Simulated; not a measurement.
# Charge state −1 of H_O in CaO (Fm-3m), part 2 of 2

Wanted: the geometry of H_O at charge −1 in CaO (Fm-3m), and the states that it brings. We take a cell of 54 host atoms with 1 O taken out and 1 H put in.

Plane-wave PAW DFT, r2SCAN and PBEsol; relaxation and single points of a defect supercell at fixed charge in a uniform background.

So far: The structure; Relaxing the atoms, r2SCAN.

### 2. Relaxing the atoms, r2SCAN (continued)

Level of this step: plane-wave PAW DFT, r2SCAN; relaxation of all atoms of a defect supercell at fixed charge in a uniform background; PAW set soft_1.

Relaxation path:

```
step  energy less that of the first step (eV)  largest force component (eV/Å)
   1                                   0.0000                          1.1918
   2                                  -0.5193                          0.8814
   3                                  -0.8229                          0.0801
   4                                  -0.8315                          0.0647
   5                                  -0.8331                          0.0600
   6                                  -0.8361                          0.0343
   7                                  -0.8363                          0.0325
   8                                  -0.8373                          0.0039
   9                                  -0.8374                          0.0030
  10                                  -0.8374                          0.0026
  11                                  -0.8374                          0.0040
  12                                  -0.8374                          0.0086
```

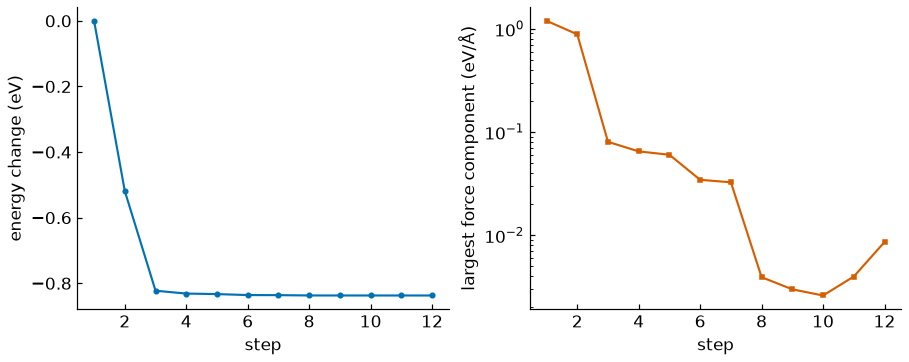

Energy and largest force along the relaxation.

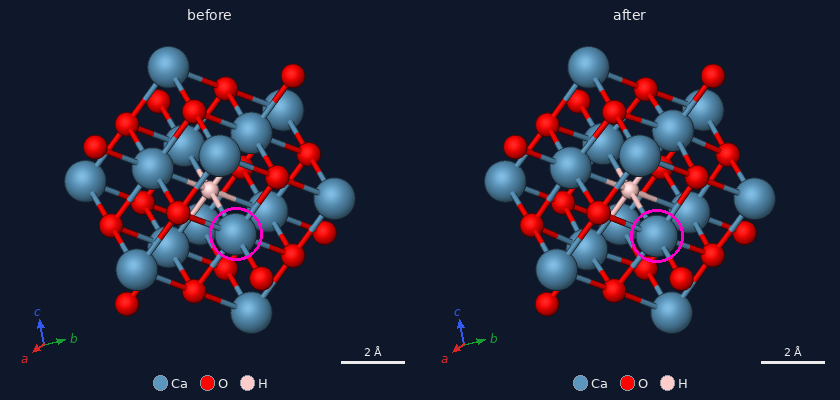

Before and after: the atoms that start within 5 Å of the centre. Ca51, which moves most, is ringed if it is among them.

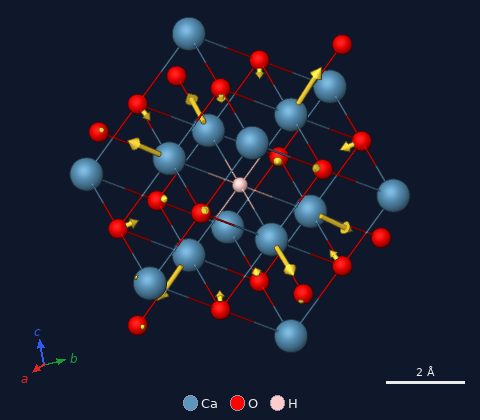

Displacements in the relaxation from the typed sites near the centre, exaggerated, the mean shift taken out; the longest in the cell stands for 0.10 Å.

The atoms that moved most (Å, from the sites as typed, ahead of the random displacement, the mean shift of all atoms taken out):

```
atom      dx      dy      dz  length
Ca51   0.002   0.001   0.099   0.099
Ca29   0.001  -0.003  -0.099   0.099
Ca35   0.094   0.007   0.000   0.095
Ca45  -0.093  -0.005  -0.003   0.093
Ca33  -0.008  -0.091  -0.002   0.092
Ca47   0.006   0.091   0.005   0.091
 O16  -0.023   0.022   0.002   0.032
 O40   0.020  -0.020  -0.002   0.029
```

The largest force component ends at 0.0086 eV/Å, within the tolerance of 0.02 eV/Å. The energy fell by 0.84 eV, counted from the randomly displaced start.

Neighbours of H28 at the end:

```
atom  distance (Å)
Ca47         2.488
Ca33         2.489
Ca45         2.491
Ca35         2.492
Ca51         2.496
Ca29         2.497
 O16         3.359
 O40         3.362
 O24         3.366
 O44         3.368
 O32         3.368
 O12         3.370
 O26         3.371
 O30         3.371
 O10         3.372
 O46         3.373
```

### 3. Single point

Defect states can disperse in a cell of this size, so the energy is taken again at a 2×2×2 shifted mesh, on the relaxed structure. This run also reports how far each state near the gap is spread, and the spin density at the nuclei.

The sampling is now a 2×2×2 shifted mesh.

The input, qm1_M2.point/input.yaml:

```yaml
crystal:
  checkpoint: "../qm1_M2.relax.run"
  host: checkpoint
total_charge: -1
basis:
  ecutwfc: 500
  xc_grid: 2
hamiltonian:
  xc: r2scan
  pseudopotentials: { kind: paw, paw: { folder: soft_1 } }
kpoints:
  mp_grid: { grid: [2, 2, 2], shift: [0.5, 0.5, 0.5] }
magnetization:
  spin_polarized: true
  initial_magnetization: 2
  spin_locking: { lock_magnetization: hard }
scf:
  occupations: { method: fermi_dirac, width: 0.01 }
  max_iter: 100
output:
  forces: true
  eigenvalues: true
  charged_corrections:
    epsilon: 3.85
    static_epsilon: 16.67
    defect_position: [0.5, 0.5, 0.5]
  eigenstates: { localisation: true }
  populations: true
  efg: {}
checkpoint:
  read: "../qm1_M2.relax.run"
  write: "../qm1_M2.point.run"
  compress: false
  write_wavefunctions: false
  write_every: 100000
```

Command:

```bash
> dft run input.yaml --threads 4 --pin off --max-ram 15073MiB --backend cpu --events-out ev --progress --plain --runs-dir out
```

Numbers of over 12 decimals in the logs are rounded to 6 here.

What it wrote:

```text
[...]
crystal.checkpoint: the structure is that of <dir>, a `relax` run, at its step 12: its result, under r2scan at a charge of -1 e; 54 atoms read, 0 with a starting moment; crystal.structure_sha256 for this input is
[...]
Crystal: 54 atoms, lattice volume = 744.345 Å³
Basis set: ecut = 500 eV, 18883 PW (Γ), exchange–correlation on 150×150×150 points (8 copies of the dense FFT grid, shifted against one another)
Bands: 269, of which v1, the nominal top of the filled ones, is band 214 counted from 1 (213 counted from 0)
Symmetry: 1 space group operations
[...]
k-points: 4 of 8 (time reversal used)
[...]
Stability of the state it starts from, as read at its close in the collinear treatment: not read, because the mixer in use, unlike msr1, does not test its closes by its own steps (another_mixer); its run was given moments
Starting moments: Σ|m| = 2 μB on 54 of 54 sites; this step starts from the density that it was given
[...]
SCF iter  11: F=-64071.672837 eV  HF=-64071.672837 eV  |F-HF|=2.44e-9  |Δ(HF+E_count)|=   1.61e-8  Δρ=5.81e-7 (↑5.81e-7 ↓5.72e-7)  dr2=6.83e-9  dr2_τ=1.53e-10  dr2_m=1.44e-10  M=2.000 μB ∫|m|=2.221 μB  ethr=1.03e-11  ⟨swp⟩=3.0  Hψ=4226  notcnv=0
SCF 1 converged in 11 iterations: F = -64071.672837 eV  dr2 = 6.83e-9
[...]
this state was not tested for a lower state beside it, because the mixer in use, unlike msr1, does not test its closes by its own steps (another_mixer; see scf.mixing.algorithm and scf.lower_state_search)
SCF converged after 11 iterations
Magnetization: 2.0000 μB (215.0000 up, 213.0000 down)
Absolute magnetization: 2.2226 μB (∫|ρ↑−ρ↓|, with the PAW one-centre terms)
[...]
Per-site moments (μB) at R_I (Å): [(0.032828, 0.989024), (-0.000631258, 0.986910), (0.028743, 0.988371), [... 51 left out ...]
Free energy (F): -64071.672837 eV
[...]
Internal energy: -64071.668529 eV  (E = F + TS)
E sigma→0 (E₀):  -64071.670683 eV
Entropy (-TS):   -0.004308 eV (-0.080 meV/atom)
Fermi energy:    11.997981 (↑ 12.186814, ↓ 9.505458) eV
[...]
--- Forces (eV/Å), atoms counted from 1 ---
  atom   1  Ca     0.00258425    -0.00256479    -0.00079860
  atom   2  O     -0.02584924    -0.01503440    -0.02216253
  [... 13 atoms left out ...]
  atom  16  O      0.07772332    -0.07294173    -0.01108857
  [... 11 atoms left out ...]
  atom  28  H      0.00010934     0.00016331    -0.00040839
  atom  29  Ca    -0.00228526     0.04787558     0.09644242
  [... 2 atoms left out ...]
  atom  32  O     -0.04389256    -0.02909177     0.05183746
  atom  33  Ca     0.10056589     0.06534228     0.02271298
  [... 1 atom left out ...]
  atom  35  Ca    -0.07427740    -0.09042403    -0.00452014
  [... 4 atoms left out ...]
  atom  40  O     -0.06470585     0.06122938     0.01048831
  [... 4 atoms left out ...]
  atom  45  Ca     0.06152333     0.05056456     0.05255794
  [... 1 atom left out ...]
  atom  47  Ca    -0.06280036    -0.05688531    -0.07044697
  [... 3 atoms left out ...]
  atom  51  Ca    -0.04130926    -0.00671887    -0.09661463
  [... 3 atoms left out ...]
  max |Σ_I F_I| component: 2.36e-2 eV/Å
--- PAW observables at the nuclei: V_zz in 10²¹ V/m², potentials from the cell's mean, atoms counted from 1 ---
  [... 30 lines on atoms farther from the defect left out ...]
  atom  16  O  V_zz =    +0.443954   η = 0.3946   by run symmetry: allowed
            electrostatic potential = -624.672150 V   contact ρ = 2155.220163 e/Å³   contact ρ_s (e/Å³): all electrons -0.009736, valence -0.019609
  [... 22 lines on atoms farther from the defect left out ...]
  atom  28  H  V_zz =    -0.023826   η = 0.9569   by run symmetry: allowed
[...]
atom  29  Ca V_zz =    +2.274644   η = 0.0303   by run symmetry: allowed
[...]
atom  32  O  V_zz =    +0.380017   η = 0.5222   by run symmetry: allowed
[...]
atom  33  Ca V_zz =    +2.458943   η = 0.0029   by run symmetry: allowed
[...]
atom  35  Ca V_zz =    +2.379518   η = 0.0074   by run symmetry: allowed
[...]
atom  40  O  V_zz =    +0.434533   η = 0.5650   by run symmetry: allowed
[...]
atom  45  Ca V_zz =    +2.383725   η = 0.0061   by run symmetry: allowed
[...]
atom  47  Ca V_zz =    +2.449635   η = 0.0035   by run symmetry: allowed
[...]
atom  51  Ca V_zz =    +2.271104   η = 0.0300   by run symmetry: allowed
[...]
--- Charged-cell corrections in eV (Makov–Payne, q = -1.000 e, ε = 3.850 of the electrons, 16.670 with the ions) ---
[...]
E_corr1          = +0.595995  (monopole, q²α_M/2εL)
  F Makov-Payne    = n/a  (the rows are of the electrons' constant alone; dft place-levels tells what screens the charge)
[...]
--- Band table (eV; the first three rows and the last of 8) ---
[...]
[... further k-points left out ...]
--- Löwdin populations: 54 sites ---
  site symbol       q [e]    m [muB]
     0     Ca      8.3325     0.0032
     1      O      7.3680    -0.0028
  [... 13 atoms left out ...]
    15      O      7.3663    -0.0037
  [... 11 atoms left out ...]
    27      H      1.6531    -0.0051
    28     Ca      8.3506     0.0113
  [... 2 atoms left out ...]
    31      O      7.3672    -0.0038
    32     Ca      8.3473     0.0081
  [... 1 atom left out ...]
    34     Ca      8.3487     0.0095
  [... 4 atoms left out ...]
    39      O      7.3673    -0.0037
  [... 4 atoms left out ...]
    44     Ca      8.3489     0.0096
  [... 1 atom left out ...]
    46     Ca      8.3475     0.0082
  [... 3 atoms left out ...]
    50     Ca      8.3506     0.0113
  [... 3 atoms left out ...]
  spilling = 0.022549 (of n_electrons = 428.000000)
```

Run time: 4.2 min. Hardware: 4 threads of Arm Neoverse V1, shared host; peak memory 5.3 GiB; 15 min of CPU time.

Under r2SCAN at a 2×2×2 shifted mesh the largest force component on this structure is 0.11 eV/Å, so it isn't at rest in these settings.

States next to the filling edge at the first k-point, on the run's own zero (eigenstates.tsv). The participation number counts the atoms that a state is spread over, of 54; bands count from 0.

```
spin  band  energy (eV)  occupation  participation  largest share on  share
down   207        6.942        1.00           22.0               O54   0.08
down   208        6.951        1.00           21.0                O2   0.08
down   209        6.965        1.00           19.9                O8   0.08
down   210        7.087        1.00           26.3                O8   0.06
down   211        7.205        1.00           25.1                O8   0.06
down   212        7.205        1.00           24.8                O8   0.06
down   213       12.043        0.00           44.8               Ca1   0.04
down   214       12.050        0.00           45.9              Ca31   0.03
down   215       12.066        0.00           46.2              Ca15   0.03
down   216       12.502        0.00           41.4               H28   0.04
down   217       12.511        0.00           44.8              Ca31   0.03
  up   210        7.085        1.00           26.3                O8   0.06
  up   211        7.206        1.00           24.9                O8   0.06
  up   212        7.207        1.00           24.6                O8   0.06
  up   213       11.940        1.00           44.2               Ca1   0.04
  up   214       11.957        1.00           45.8              Ca31   0.03
  up   215       11.975        1.00           46.2              Ca15   0.03
  up   216       12.413        0.00           43.2              Ca43   0.04
  up   217       12.421        0.00           43.8              Ca27   0.03
  up   218       12.431        0.00           45.0              Ca39   0.03
  up   219       12.731        0.00           27.6               H28   0.09
  up   220       12.784        0.00           17.4               H28   0.15
```

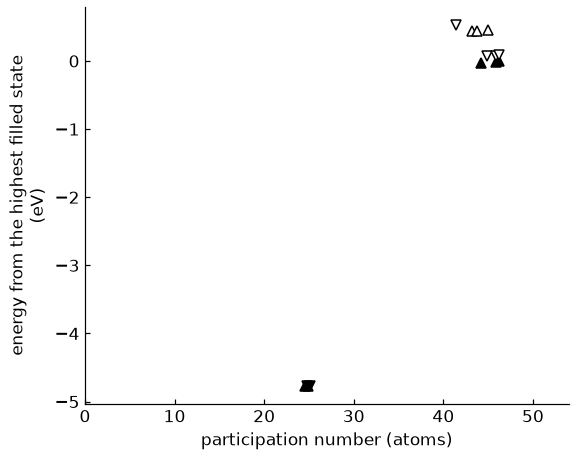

States next to the filling edge at the first k-point: energy against spread. Filled marks are occupied, open marks empty; triangles up and down are the spins.

Löwdin populations of the atoms near the centre, and their excess over far atoms of the same element, which can also hold differences between inequivalent host sites (the log counts sites from 0):

```
atom  distance from the centre (Å)  electrons  excess
 H28                          0.00      1.653       -
Ca33                          2.49      8.347   0.012
Ca47                          2.49      8.347   0.012
Ca35                          2.49      8.349   0.013
Ca45                          2.49      8.349   0.013
Ca51                          2.50      8.351   0.015
Ca29                          2.50      8.351   0.015
 O16                          3.36      7.366  -0.001
```

The atoms' spheres hold 0.71 of the 2 μB, none over 0.04 μB.

Isotropic hyperfine couplings from the contact spin densities (Fermi contact term with core polarisation, no dipolar part), the largest:

```
atom  isotope  distance from the centre (Å)  contact spin density (e/Å³)  A (MHz)
 H28       1H                          0.00                      -0.0294     -9.7
 Ca1     43Ca                          7.19                      -0.0620      1.4
Ca39     43Ca                          5.36                      -0.0583      1.3
Ca11     43Ca                          5.36                      -0.0582      1.3
Ca31     43Ca                          5.36                      -0.0578      1.3
 Ca5     43Ca                          5.36                      -0.0570      1.3
 Ca3     43Ca                          5.36                      -0.0570      1.3
Ca23     43Ca                          5.36                      -0.0569      1.3
Ca43     43Ca                          5.36                      -0.0566      1.3
Ca15     43Ca                          5.36                      -0.0566      1.3
```

### 4. Single point on the relaxed structure, PBEsol

PBEsol on the same structure is run to see how far the result rests on the functional, though not on the errors that semilocal functionals share; the sampling changes too, to one point at (¼, ¼, ¼), so differences hold both changes. This run also reports how far each state near the gap is spread, and the spin density at the nuclei.

The sampling is now one point at (¼, ¼, ¼).

The input, qm1_M2.pbesol/input.yaml:

```yaml
crystal:
  checkpoint: "../qm1_M2.relax.run"
  host: checkpoint
total_charge: -1
basis:
  ecutwfc: 420
  xc_grid: 2
hamiltonian:
  xc: pbesol
  pseudopotentials: { kind: paw, paw: { folder: soft_1 }, xc_functional: pbe }
kpoints:
  mp_grid: { grid: [1, 1, 1], shift: [0.25, 0.25, 0.25] }
magnetization:
  spin_polarized: true
  initial_magnetization: 2
  spin_locking: { lock_magnetization: hard }
scf:
  occupations: { method: fermi_dirac, width: 0.01 }
  max_iter: 100
output:
  forces: true
  eigenvalues: true
  charged_corrections:
    epsilon: 3.85
    static_epsilon: 16.67
    defect_position: [0.5, 0.5, 0.5]
  eigenstates: { localisation: true }
  populations: true
  efg: {}
checkpoint:
  write: "../qm1_M2.pbesol.run"
  compress: false
  write_wavefunctions: false
  write_every: 100000
```

What it wrote:

```text
[...]
Crystal: 54 atoms, lattice volume = 744.345 Å³
Basis set: ecut = 420 eV, 14361 PW (Γ), exchange–correlation on 144×144×144 points (8 copies of the dense FFT grid, shifted against one another)
Bands: 269, of which v1, the nominal top of the filled ones, is band 214 counted from 1 (213 counted from 0)
Symmetry: 1 space group operations
[...]
k-points: 1
[...]
Starting moments: Σ|m| = 2 μB on 54 of 54 sites
[...]
SCF iter   1: F=—  HF=-63130.354327 eV  |F-HF|=—  |Δ(HF+E_count)|=         —  Δρ=6.18e-2 (↑6.18e-2 ↓5.97e-2)  dr2=1.03e2  dr2_m=3.38e-2  M=2.000 μB ∫|m|=2.001 μB  β_m=0.30  ethr=3.10e-3  ⟨swp⟩=9.0  Hψ=2691  notcnv=0  defer=60
[...]
spin=Collinear: Kerker preconditioning applied to the charge; magnetization (m = ρ↑ − ρ↓) channel mixes plain (no charge-response kernel on spin).
[...]
atom  51  Ca V_zz =    +2.385089   η = 0.0483   by run symmetry: allowed
[...]
E_corr1          = +0.595995  (monopole, q²α_M/2εL)
[...]
--- Band table (eV) ---
[...]
--- Löwdin populations: 54 sites ---
  site symbol       q [e]    m [muB]
     0     Ca      8.3578     0.0048
     1      O      7.3174    -0.0065
  [... 13 atoms left out ...]
    15      O      7.3153    -0.0064
  [... 11 atoms left out ...]
    27      H      1.6130    -0.0054
    28     Ca      8.3747     0.0077
  [... 2 atoms left out ...]
    31      O      7.3159    -0.0067
    32     Ca      8.3743     0.0072
  [... 1 atom left out ...]
    34     Ca      8.3744     0.0074
  [... 4 atoms left out ...]
    39      O      7.3159    -0.0068
  [... 4 atoms left out ...]
    44     Ca      8.3745     0.0075
  [... 1 atom left out ...]
    46     Ca      8.3743     0.0073
  [... 3 atoms left out ...]
    50     Ca      8.3747     0.0077
  [... 3 atoms left out ...]
  spilling = 0.024136 (of n_electrons = 428.000000)
[key lines of the parts left out:]
SCF converged after 13 iterations
Magnetization: 2.0000 μB (215.0000 up, 213.0000 down)
Free energy (F): -63108.247103 eV
Fermi energy:    11.491803 (↑ 11.491805, ↓ 9.496862) eV
```

It took 51 s on 4 threads; peak memory 2.2 GiB; 3.3 min of CPU time.

Under PBEsol at one point at (¼, ¼, ¼) the largest force component on this structure is 0.07 eV/Å.

The atoms' spheres hold 0.60 of the 2 μB, none over 0.04 μB.

Contact couplings A = (2/3) μ0 ge μB gN μN ρs / (2S h), for each element's most abundant magnetic isotope:

```
atom  isotope  distance from the centre (Å)  contact spin density (e/Å³)  A (MHz)
 H28       1H                          0.00                      -0.0226     -7.5
  O6      17O                          4.80                      -0.0318      1.4
 O50      17O                          4.79                      -0.0318      1.4
 O38      17O                          4.79                      -0.0316      1.4
 O18      17O                          4.79                      -0.0313      1.4
```

From the caveats of place-levels on the r2SCAN run of this state at a 2×2×2 shifted mesh, each cut to its opening words:

- charge −1 (2 μB): it parts from the run at its places by a charge that spreads by about 3.3 Å along one vector (1.4 Å or more is wide), by its potential at epsilon 3.85, taken [...]
- charge −1 (2 μB): its alignment with the host at atomic sites is doubtful: the cell is too small to show whether the defect's potential has decayed: take a larger one
- charge −1 (2 μB): its moments are held at its close (magnetization.spin_locking), by a field of 0.189 eV a Bohr magneton, and its energy and levels are of the state that this [...]
- charge −1 (2 μB): flagged: stability check not made

### 5. Outcome

```
charge                                                                 : −1
total moment                                                           : 2.00 μB, locked in the input
energy over the lowest state of this charge, uncorrected               : 0.23 eV
energy gained in the first finished relaxation of this state as set up : 0.84 eV, from the randomly displaced start
largest displacement from the ideal sites (r2SCAN)                     : 0.10 Å
neighbours of H28 (r2SCAN)                                             : Ca 2.49, Ca 2.49, Ca 2.49, Ca 2.49, Ca 2.50, Ca 2.50 Å
move of H28 off its site                                               : 0.00 Å
states at the filling edge (r2SCAN, 2×2×2 shifted mesh)                : filled in part
states at the filling edge (PBEsol, one point at (¼, ¼, ¼))            : filled in part
```

In words: At charge −1 the cell relaxes by 0.84 eV from its start (a figure that depends in part on that start) in its first finished relaxation; after the last one (r2SCAN) atoms stand up to 0.10 Å from the ideal sites. place-levels (r2SCAN) holds charge −1 at 0 μB (lowest) and 2 μB (0.25 eV over the lowest), and puts (0/−1) at 4.24 eV (with band filling) above the valence top, with a gap of 4.20 eV. Another run of this charge, with another spin or start, lies 0.23 eV lower under r2SCAN at a 2×2×2 shifted mesh, so this is not the ground state. The energy fell by 0.837 eV from the randomly displaced start; against the sites as typed, Ca51 ends farthest off, by 0.10 Å, once the mean shift is taken out. Under r2SCAN at a 2×2×2 shifted mesh the largest force component on this structure is 0.11 eV/Å, so it isn't at rest in these settings. Under r2SCAN at a 2×2×2 shifted mesh, some levels at the filling edge are filled in part, under a smearing of 0.01 eV. Under r2SCAN the spin or a carrier reads as spread out; as far as it is, those hyperfine couplings shrink as the cell grows and aren't those of a centre alone. Under PBEsol at one point at (¼, ¼, ¼), some levels at the filling edge are filled in part, under a smearing of 0.01 eV. Under PBEsol at one point at (¼, ¼, ¼), the place-levels run that reads this state adds a band-filling term of -0.61 eV, which it does where it finds carriers beyond a band edge of the host. Keep in mind (r2SCAN results): r2SCAN makes the gap too small and tends to spread out bound carriers; force components of up to 0.11 eV/Å remain in a run at the final settings.

[Logs are printed without paths, hosts, clocks, repeated set-up lines and the standing remarks that a program may print on its own settings, such as how far it seeks lower states.]

[Hosts, paths, dates, database ids (printed as entryN), source tags and the programs' standing remarks are cut or masked in the printed files.]

[A defect's name tells the site on which it was built; relaxed atoms can leave that site.]

[For some hosts the program warned that the k-mesh of the response run may be too coarse for force constants and the static dielectric constant; such warnings are not shown here.]
